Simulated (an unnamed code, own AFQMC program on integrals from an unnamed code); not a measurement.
# AlBH2 (singlet): AFQMC on the coupled-cluster ladder at distance B1–Al2 = 3.257 Å, cc-pVDZ

How near does AFQMC come to the top of the ladder for AlBH2 (singlet)?

Computed with the unnamed code, Gaussian basis, and an in-house AFQMC program on its integrals; all values are calculated. Level: cc-pVDZ, frozen cores.

Plan: PBE (unrestricted); r2SCAN (unrestricted); PBE0 (unrestricted); B3LYP (unrestricted); wB97M-V (unrestricted); B2PLYP (unrestricted); CCSD(T) on RHF; CCSDT(Q) on RHF; Phaseless AFQMC, CISD trial on RHF; UHF; CCSD(T) on UHF; CCSDT(Q) on UHF; Phaseless AFQMC, CISD trial on UHF.

2 further runs of the same task are left out: 2 that didn't finish.

### Step 1. The system

The geometry derives from a PBE0/def2-TZVP stationary point (not a proven minimum). One bond is set to the value named and the two fragments are kept rigid.

4 atoms, charge 0, spin multiplicity 1.

Atoms are counted from 1 here; the program's logs count them from 0.

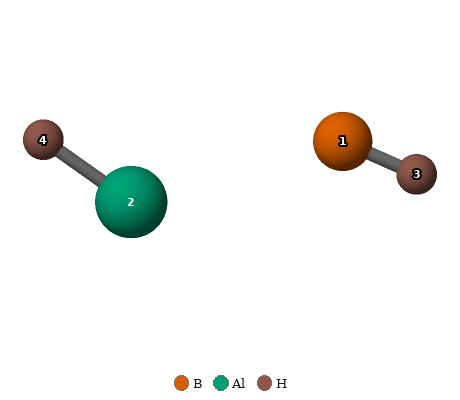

The structure; boron orange, aluminium teal, hydrogen brown; atoms are numbered from 1 in the order of the file.

### Step 2. PBE (unrestricted)

in.yaml reads:

```yaml
crystal:
  periodic: [false, false, false]
  atoms:
    - {symbol: B, position_ang: [0.000000, -0.381733, 2.259990]}
    - {symbol: Al, position_ang: [0.000000, 0.177628, -0.948618]}
    - {symbol: H, position_ang: [0.000000, 0.221627, 3.294000]}
    - {symbol: H, position_ang: [0.000000, -0.882158, -2.140751]}
basis:
  gaussian: {orbitals: cc-pVDZ}
magnetization: {spin_polarized: true, initial_magnetization: 0}
hamiltonian: {xc: {name: PBE}}
output: {orbitals: {seedname: orbitals}}
```

Started as:

```bash
$ dft run in.yaml --threads 1 --pin off --events-out ev --progress --plain --max-ram 1382MiB
```

The log of the run:

```text
Functional definition: PBE
  name "PBE"
  cite "Perdew, Burke & Ernzerhof, Phys. Rev. Lett. 77, 3865 (1996) doi:10.1103/PhysRevLett.77.3865"
  parent pbe
  parameter kappa = 0.804
  parameter beta = 0.06672455060314922
  exchange = pbe_x(kappa = kappa, mu = beta*pi^2/3)
  correlation = pbe_c(beta = beta)
523 factors; their error is unknown
mean field evaluation 1: about -7293.5566 eV, gradient 1.1e1 eV
mean field evaluation 2: about -7289.1963 eV, gradient 1.9e1 eV
mean field evaluation 4: about -7294.7589 eV, gradient 1.8e0 eV
mean field evaluation 8: about -7294.8148 eV, gradient 3.4e-2 eV
mean field evaluation 16: about -7294.7807 eV, gradient 9.2e-6 eV
mean field evaluation 32: about -7294.7996 eV, gradient 2.2e-5 eV
mean field evaluation 64: about -7294.7730 eV, gradient 4.9e-1 eV
mean field evaluation 96: about -7293.4393 eV, gradient 2.4e0 eV
mean field evaluation 128: about -7293.9214 eV, gradient 7.2e0 eV
mean field evaluation 160: about -7294.7109 eV, gradient 1.0e0 eV
mean field -7294.79960188 eV, -268.0789407763 hartree, gradient 7.8e-6 eV, S^2 0.225350; 16 other end points of the search recorded, 0 dependent functions left out
reference -7294.79963965 eV, -268.0789421644 hartree; 10, 10 occupied and 32, 32 virtual orbitals, 523 factors
Total energy: -7294.79963965 eV, -268.0789421644 hartree
```

Wall time 7 s (1 thread of Intel Xeon Platinum 8488C (Sapphire Rapids), shared host).

From the report: ⟨S²⟩ of the determinant 0.225 (pure singlet: 0.00).

### Step 3. r2SCAN (unrestricted)

in.yaml: that of step 2 with these lines changed.

```diff
@@ -10,3 +10,2 @@
 magnetization: {spin_polarized: true, initial_magnetization: 0}
-hamiltonian: {xc: {name: PBE}}
-output: {orbitals: {seedname: orbitals}}
+hamiltonian: {xc: {name: r2SCAN}}
```

Launched as before.

The log of the run, shortened:

```text
Functional definition: r2SCAN
  name "r2SCAN"
  cite "Furness, Kaplan, Ning, Perdew & Sun, J. Phys. Chem. Lett. 11, 8208 (2020) doi:10.1021/acs.jpclett.0c02405"
  cite "Furness, Kaplan, Ning, Perdew & Sun, J. Phys. Chem. Lett. 11, 9248 (2020) doi:10.1021/acs.jpclett.0c03077"
  parent r2scan
[...]
523 factors; their error is unknown
[...]
mean field -7298.41746417 eV, -268.2118947634 hartree, gradient 8.4e-6 eV, S^2 0.493113; 16 other end points of the search recorded, 0 dependent functions left out
reference -7298.41747843 eV, -268.2118952871 hartree; 10, 10 occupied and 32, 32 virtual orbitals, 523 factors
Total energy: -7298.41747843 eV, -268.2118952871 hartree
```

Wall time 13 s (1 thread of Intel Xeon Platinum 8488C (Sapphire Rapids), shared host).

From the report: ⟨S²⟩ of the determinant 0.493 (pure singlet: 0.00).

### Step 4. PBE0 (unrestricted)

in.yaml: that of step 3 with these lines changed.

```diff
@@ -10,2 +10,3 @@
 magnetization: {spin_polarized: true, initial_magnetization: 0}
-hamiltonian: {xc: {name: r2SCAN}}
+hamiltonian: {xc: {name: PBE0}}
+output: {orbitals: {seedname: orbitals}}
```

Same command.

The log of the run, shortened:

```text
Functional definition: PBE0
  name "PBE0"
  cite "Adamo & Barone, J. Chem. Phys. 110, 6158 (1999) doi:10.1063/1.478522"
  cite "Perdew, Burke & Ernzerhof, Phys. Rev. Lett. 77, 3865 (1996) doi:10.1103/PhysRevLett.77.3865"
  parent pbe
[...]
401 factors; integrals over basis functions are off by at most 1.2e-3 eV
[...]
mean field -7295.61090530 eV, -268.1087556272 hartree, gradient 1.0e-5 eV, S^2 0.280059; 8 other end points of the search recorded, 0 dependent functions left out
reference -7295.61093388 eV, -268.1087566773 hartree; 10, 10 occupied and 32, 32 virtual orbitals, 401 factors
Total energy: -7295.61093388 eV, -268.1087566773 hartree
```

It took 4 s on 1 thread of Intel Xeon Platinum 8488C (Sapphire Rapids), shared host.

From the report: ⟨S²⟩ of the determinant 0.280 (pure singlet: 0.00).

### Step 5. B3LYP (unrestricted)

in.yaml: that of step 4 with these lines changed.

```diff
@@ -10,3 +10,2 @@
 magnetization: {spin_polarized: true, initial_magnetization: 0}
-hamiltonian: {xc: {name: PBE0}}
-output: {orbitals: {seedname: orbitals}}
+hamiltonian: {xc: {name: B3LYP}}
```

The command is unchanged.

The log of the run, shortened:

```text
Functional definition: B3LYP
  name "B3LYP"
  cite "Stephens, Devlin, Chabalowski & Frisch, J. Phys. Chem. 98, 11623 (1994) doi:10.1021/j100096a001"
  cite "Becke, Phys. Rev. A 38, 3098 (1988) doi:10.1103/PhysRevA.38.3098"
  cite "Lee, Yang & Parr, Phys. Rev. B 37, 785 (1988) doi:10.1103/PhysRevB.37.785"
  cite "Vosko, Wilk & Nusair, Can. J. Phys. 58, 1200 (1980) doi:10.1139/p80-159"
[...]
401 factors; integrals over basis functions are off by at most 1.2e-3 eV
[...]
mean field -7300.78830076 eV, -268.2990214010 hartree, gradient 8.1e-6 eV, S^2 0.113661; 9 other end points of the search recorded, 0 dependent functions left out
reference -7300.78853619 eV, -268.2990300526 hartree; 10, 10 occupied and 32, 32 virtual orbitals, 401 factors
Total energy: -7300.78853619 eV, -268.2990300526 hartree
```

It took 3.2 s on 1 thread of Intel Xeon Platinum 8488C (Sapphire Rapids), shared host.

From the report: ⟨S²⟩ of the determinant 0.114 (pure singlet: 0.00).

### Step 6. wB97M-V (unrestricted)

in.yaml: that of step 5 with these lines changed.

```diff
@@ -10,2 +10,3 @@
 magnetization: {spin_polarized: true, initial_magnetization: 0}
-hamiltonian: {xc: {name: B3LYP}}
+hamiltonian: {xc: {name: wB97M-V}}
+output: {orbitals: {seedname: orbitals}}
```

Launched as before.

The log of the run, shortened:

```text
Functional definition: wB97M-V
  name "wB97M-V"
  cite "Mardirossian & Head-Gordon, J. Chem. Phys. 144, 214110 (2016) doi:10.1063/1.4952647"
  cite "Becke, J. Chem. Phys. 107, 8554 (1997) doi:10.1063/1.475007"
  cite "Vydrov & Van Voorhis, J. Chem. Phys. 133, 244103 (2010) doi:10.1063/1.3521275"
  # Of w^i u^j: cxij and so on, Table III.
[...]
  gx(w, u) = 1 - cx + cx01*u + cx10*w
  gss(w, u) = css00 + css04*u^4 + css10*w + css20*w^2 + css43*w^4*u^3
  gos(w, u) = cos00 + cos10*w + (cos20 + cos21*u)*w^2 + (cos60 + cos61*u)*w^6
[...]
      + integral(e_c_pw_mod_opposite_spin*gos(b97_w_opposite, b97_u_opposite)) + vv10(b, c)
401 factors; integrals over basis functions are off by at most 1.2e-3 eV
152 factors; integrals over basis functions are off by at most 2.3e-5 eV
[...]
mean field -7299.01528592 eV, -268.2338643072 hartree, gradient 2.6e-5 eV, S^2 0.000000; 3 other end points of the search recorded, 0 dependent functions left out
reference -7299.01532963 eV, -268.2338659137 hartree; 10, 10 occupied and 32, 32 virtual orbitals, 401 factors
Total energy: -7299.01532963 eV, -268.2338659137 hartree
```

Wall time 3.9 s (1 thread of Intel Xeon Platinum 8488C (Sapphire Rapids), shared host).

From the report: ⟨S²⟩ of the determinant 0.000 (pure singlet: 0.00).

### Step 7. B2PLYP (unrestricted)

in.yaml: that of step 6 with these lines changed.

```diff
@@ -10,3 +10,3 @@
 magnetization: {spin_polarized: true, initial_magnetization: 0}
-hamiltonian: {xc: {name: wB97M-V}}
-output: {orbitals: {seedname: orbitals}}
+hamiltonian: {xc: {name: B2PLYP}}
+correlation: {electrons: outside_noble_gas}
```

The command is unchanged.

The log of the run, shortened:

```text
Functional definition: B2PLYP
  name "B2PLYP"
  cite "Grimme, J. Chem. Phys. 124, 034108 (2006) doi:10.1063/1.2148954"
  cite "Becke, Phys. Rev. A 38, 3098 (1988) doi:10.1103/PhysRevA.38.3098"
  cite "Lee, Yang & Parr, Phys. Rev. B 37, 785 (1988) doi:10.1103/PhysRevB.37.785"
[...]
401 factors; integrals over basis functions are off by at most 1.2e-3 eV
[...]
mean field -7294.70153693 eV, -268.0753369558 hartree, gradient 9.2e-10 eV, S^2 0.304992; 9 other end points of the search recorded, 0 dependent functions left out
6 core orbitals not correlated: weight in the atoms' cores, before any rotation towards them, 1.000 or more for the frozen orbitals, at most 0.000 for the correlated occupied ones
reference -7294.70168683 eV, -268.0753424645 hartree; 4, 4 occupied and 32, 32 virtual orbitals, 401 factors
second order -3.86561247 eV of doubles, -0.00000000 eV of singles
Total energy: -7295.74540219 eV, -268.1136982968 hartree
```

It took 12 s on 1 thread of Intel Xeon Platinum 8488C (Sapphire Rapids), shared host.

From the report: ⟨S²⟩ of the determinant 0.305 (pure singlet: 0.00).

### Step 8. CCSD(T) on RHF

in.yaml: that of step 7 with these lines changed.

```diff
@@ -9,4 +9,3 @@
   gaussian: {orbitals: cc-pVDZ}
-magnetization: {spin_polarized: true, initial_magnetization: 0}
-hamiltonian: {xc: {name: B2PLYP}}
-correlation: {electrons: outside_noble_gas}
+magnetization: {spin_polarized: false}
+correlation: {method: ccsd_t, electrons: outside_noble_gas, hamiltonian_folder: ham}
```

The command is unchanged.

The log of the run, shortened:

```text
Functional definition: HF
  name "HF"
  cite "Fock, Z. Phys. 61, 126 (1930) doi:10.1007/BF01340294"
  parent pbe
[...]
401 factors; integrals over basis functions are off by at most 1.2e-3 eV
[...]
mean field -7281.20567432 eV, -267.5793731530 hartree, gradient 1.9e-6 eV, S^2 0.000000; 4 other end points of the search recorded, 0 dependent functions left out; unrestricted orbitals would lower it
determinant -7281.20567432 eV, -267.5793731530 hartree, with singles and doubles -7285.63471581 eV, -267.7421374253 hartree
determinant -7275.83555184 eV, -267.3820247917 hartree, with singles and doubles -7280.97541092 eV, -267.5709111291 hartree
6 core orbitals not correlated: weight in the atoms' cores, before any rotation towards them, 1.000 or more for the frozen orbitals, at most 0.000 for the correlated occupied ones
reference -7281.20567432 eV, -267.5793731530 hartree; 4, 4 occupied and 32, 32 virtual orbitals, 401 factors
second order -3.15481694 eV of doubles, -0.00000000 eV of singles
cycle   1  -4.42852846 eV  change    5.1e-4 eV  update   2.7e-3
[...]
cycle  10  -4.42957723 eV  change    5.2e-6 eV  update   4.7e-6
perturbative correction -0.10002531 eV, -0.0036758622 hartree
Total energy: -7285.73527686 eV, -267.7458329759 hartree
```

Run time: 0.66 s. Hardware: 1 thread of Intel Xeon Platinum 8488C (Sapphire Rapids), shared host.

From the report: correlation -4.5296 eV; T1 0.019; largest double amplitude 0.12.

This run also writes the integrals to the folder ham.

### Step 9. CCSDT(Q) on RHF

in.yaml: that of step 8 with these lines changed.

```diff
@@ -10,2 +10,2 @@
 magnetization: {spin_polarized: false}
-correlation: {method: ccsd_t, electrons: outside_noble_gas, hamiltonian_folder: ham}
+correlation: {method: ccsdt_q, electrons: outside_noble_gas}
```

Same command.

The log of the run, shortened:

```text
Functional definition: HF
  name "HF"
  cite "Fock, Z. Phys. 61, 126 (1930) doi:10.1007/BF01340294"
  parent pbe
[...]
765 factors; integrals over basis functions are off by at most 1.6e-7 eV
[...]
mean field -7281.20568602 eV, -267.5793735827 hartree, gradient 2.1e-6 eV, S^2 0.000000; 4 other end points of the search recorded, 0 dependent functions left out; unrestricted orbitals would lower it
determinant -7281.20568602 eV, -267.5793735827 hartree, with singles and doubles -7285.63473704 eV, -267.7421382057 hartree
determinant -7275.83555902 eV, -267.3820250555 hartree, with singles and doubles -7280.97539637 eV, -267.5709105941 hartree
6 core orbitals not correlated: weight in the atoms' cores, before any rotation towards them, 1.000 or more for the frozen orbitals, at most 0.000 for the correlated occupied ones
reference -7281.20568602 eV, -267.5793735827 hartree; 4, 4 occupied and 32, 32 virtual orbitals, 765 factors
second order -3.15485945 eV of doubles, -0.00000000 eV of singles
cycle   1  -3.95555444 eV  change   -8.0e-1 eV  update   9.6e-2
[...]
cycle  22  -4.56623553 eV  change   -7.1e-7 eV  update   9.8e-7
perturbative correction -0.00534138 eV, -0.0001962921 hartree
Total energy: -7285.77726293 eV, -267.7473759355 hartree
```

Run time: 2.6 s. Hardware: 1 thread of Intel Xeon Platinum 8488C (Sapphire Rapids), shared host.

From the report: correlation -4.5716 eV; T1 0.022; largest double amplitude 0.14.

### Step 10. Phaseless AFQMC, CISD trial on RHF

It reads the integrals that the CCSD(T) run on this determinant wrote.

Started as:

```bash
$ afqmc ham --method phaseless --trial cisd --walkers 60 --populations 1 --least-time 40 --time-step 0.005 --steps-per-block 50 --equilibration-blocks 40 --max-blocks 300 --target-error 0.00068 --factor-cut 1e-05 --seed 4889 --release-times 0.24,0.51,0.99,1.62,2.4 --release-step 0.03 --release-every 4 --taylor-order 6
```

The log of the run:

```text
orbitals 36  electrons 4 4  factors 254 of 401
reference energy -267.57937315 Eh
CCSD correlation -0.16278377 Eh in 16 cycles, weight of the determinant in the CISD state 0.8419
energy of the start -267.742157 Eh
 block  time / (1/Eh)  mean weight  energy / Eh
     1     0.250  1.0007  -267.739969
     2     0.500  1.0007  -267.739744
     3     0.750  0.9984  -267.740360
     4     1.000  0.9994  -267.739949
     5     1.250  1.0008  -267.741235
     6     1.500  1.0004  -267.742432
     7     1.750  0.9999  -267.742301
     8     2.000  0.9997  -267.743216
     9     2.250  1.0000  -267.744870
    10     2.500  0.9992  -267.742698
    11     2.750  1.0008  -267.744769
    16     4.000  1.0006  -267.746656
    21     5.250  0.9991  -267.746000
    26     6.500  0.9993  -267.751473
    31     7.750  1.0011  -267.746650
    36     9.000  0.9988  -267.743724
    41    10.250  1.0009  -267.748993
    46    11.500  0.9983  -267.746579
    51    12.750  1.0001  -267.742554
    56    14.000  0.9999  -267.743275
    61    15.250  1.0001  -267.744122
    66    16.500  1.0011  -267.746571
    71    17.750  0.9998  -267.745475
    76    19.000  1.0009  -267.747331
    81    20.250  0.9987  -267.745056
    86    21.500  1.0007  -267.747449
    91    22.750  1.0001  -267.745172
    96    24.000  0.9997  -267.748210
   101    25.250  0.9998  -267.743935
   106    26.500  1.0009  -267.752243
   111    27.750  1.0017  -267.750342
   116    29.000  0.9981  -267.741206
   121    30.250  1.0012  -267.752188
   126    31.500  1.0003  -267.742678
   131    32.750  0.9994  -267.746547
   136    34.000  1.0017  -267.741064
   141    35.250  0.9998  -267.743212
   146    36.500  1.0008  -267.750073
   151    37.750  1.0000  -267.752023
   156    39.000  0.9983  -267.741271
   161    40.250  0.9993  -267.745035
   166    41.500  0.9996  -267.743669
   171    42.750  0.9996  -267.747467
   176    44.000  0.9992  -267.768724
   181    45.250  0.9999  -267.746057
   186    46.500  1.0014  -267.748524
   191    47.750  1.0015  -267.740618
   196    49.000  1.0004  -267.755909
blocks merged  error / Eh  count
     1  0.000324  160
     2  0.000430  80
     4  0.000494  40
     8  0.000574  20
    16  0.000532  10
released: time / (1/Eh)  energy / Eh  error  mean overlap
  0.24  -267.746170  0.000579  0.9921
  0.51  -267.746505  0.000550  0.9857
  0.99  -267.747048  0.000648  0.9915
  1.62  -267.747748  0.000517  0.9990
  2.40  -267.747780  0.000685  0.9662
energy -267.746603 +/- 0.000574 Eh
```

Energy -7285.7562 ± 0.0156 eV. Caveats: constraint bias not in the error.

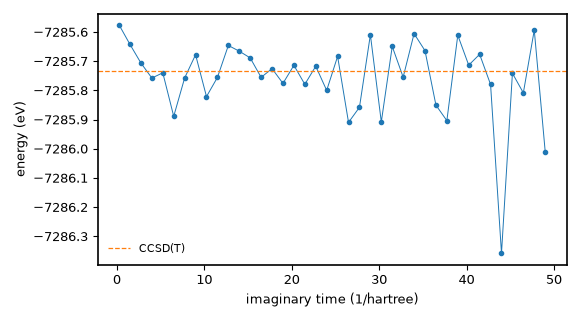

Block energies along the walk.

### Step 11. UHF

in.yaml: that of step 9 with these lines changed.

```diff
@@ -9,3 +9,4 @@
   gaussian: {orbitals: cc-pVDZ}
-magnetization: {spin_polarized: false}
-correlation: {method: ccsdt_q, electrons: outside_noble_gas}
+magnetization: {spin_polarized: true, initial_magnetization: 0}
+hamiltonian: {xc: hf}
+output: {orbitals: {seedname: orbitals}}
```

Started as:

```bash
$ dft run in.yaml --threads 1 --pin off --events-out ev --progress --plain --max-ram 1382MiB
```

The log of the run, shortened:

```text
Functional definition: HF
  name "HF"
  cite "Fock, Z. Phys. 61, 126 (1930) doi:10.1007/BF01340294"
  parent pbe
[...]
401 factors; integrals over basis functions are off by at most 1.2e-3 eV
[...]
mean field -7281.44320563 eV, -267.5881022676 hartree, gradient 2.4e-6 eV, S^2 0.762234; 7 other end points of the search recorded, 0 dependent functions left out
reference -7281.44320563 eV, -267.5881022676 hartree; 10, 10 occupied and 32, 32 virtual orbitals, 401 factors
Total energy: -7281.44320563 eV, -267.5881022676 hartree
```

It took 1.3 s on 1 thread of Intel Xeon Platinum 8488C (Sapphire Rapids), shared host.

From the report: ⟨S²⟩ of the determinant 0.762 (pure singlet: 0.00). The determinant is far from a pure spin state, so its energy mixes those of several spin states (harmless only where they are near-degenerate, as at dissociation).

### Step 12. CCSD(T) on UHF

in.yaml: that of step 11 with these lines changed.

```diff
@@ -10,3 +10,2 @@
 magnetization: {spin_polarized: true, initial_magnetization: 0}
-hamiltonian: {xc: hf}
-output: {orbitals: {seedname: orbitals}}
+correlation: {method: ccsd_t, electrons: outside_noble_gas, hamiltonian_folder: ham}
```

The command is unchanged.

The log of the run, shortened:

```text
Functional definition: HF
  name "HF"
  cite "Fock, Z. Phys. 61, 126 (1930) doi:10.1007/BF01340294"
  parent pbe
[...]
401 factors; integrals over basis functions are off by at most 1.2e-3 eV
[...]
mean field -7281.44320563 eV, -267.5881022676 hartree, gradient 3.6e-8 eV, S^2 0.762235; 20 other end points of the search recorded, 0 dependent functions left out
determinant -7281.44320563 eV, -267.5881022676 hartree, with singles and doubles -7285.51042691 eV, -267.7375698924 hartree
determinant -7281.44092906 eV, -267.5880186051 hartree, with singles and doubles -7285.50156876 eV, -267.7372443617 hartree
determinant -7281.44041425 eV, -267.5879996860 hartree, with singles and doubles -7285.50492112 eV, -267.7373675586 hartree
determinant -7280.15324717 eV, -267.5406971682 hartree, with singles and doubles -7284.16449456 eV, -267.6881077912 hartree
[...]
determinant -7278.45817914 eV, -267.4784045672 hartree, with singles and doubles -7283.00998237 eV, -267.6456802506 hartree
determinant -7281.44320563 eV, -267.5881022676 hartree, with singles and doubles -7285.61935778 eV, -267.7415730281 hartree
determinant -7281.44092906 eV, -267.5880186051 hartree, with singles and doubles -7285.58049500 eV, -267.7401448474 hartree
determinant -7281.44041425 eV, -267.5879996860 hartree, with singles and doubles -7285.59234349 eV, -267.7405802716 hartree
6 core orbitals not correlated: weight in the atoms' cores, before any rotation towards them, 1.000 or more for the frozen orbitals, at most 0.000 for the correlated occupied ones
reference -7281.44092906 eV, -267.5880186051 hartree; 4, 4 occupied and 32, 32 virtual orbitals, 401 factors
second order -2.71028625 eV of doubles, -0.00000000 eV of singles
cycle   1  -4.13956698 eV  change   -1.0e-6 eV  update   5.2e-6
perturbative correction -0.11642568 eV, -0.0042785648 hartree
Total energy: -7285.69692172 eV, -267.7444234505 hartree
```

Wall time 6 s (1 thread of Intel Xeon Platinum 8488C (Sapphire Rapids), shared host).

From the report: ⟨S²⟩ of the determinant 0.711 (pure singlet: 0.00); correlation -4.2560 eV; T1 0.107; largest double amplitude 0.10. The determinant is far from a pure spin state, so its energy mixes those of several spin states (harmless only where they are near-degenerate, as at dissociation).

This run also writes the integrals to the folder ham.

(Continued in part 2 of 2.)
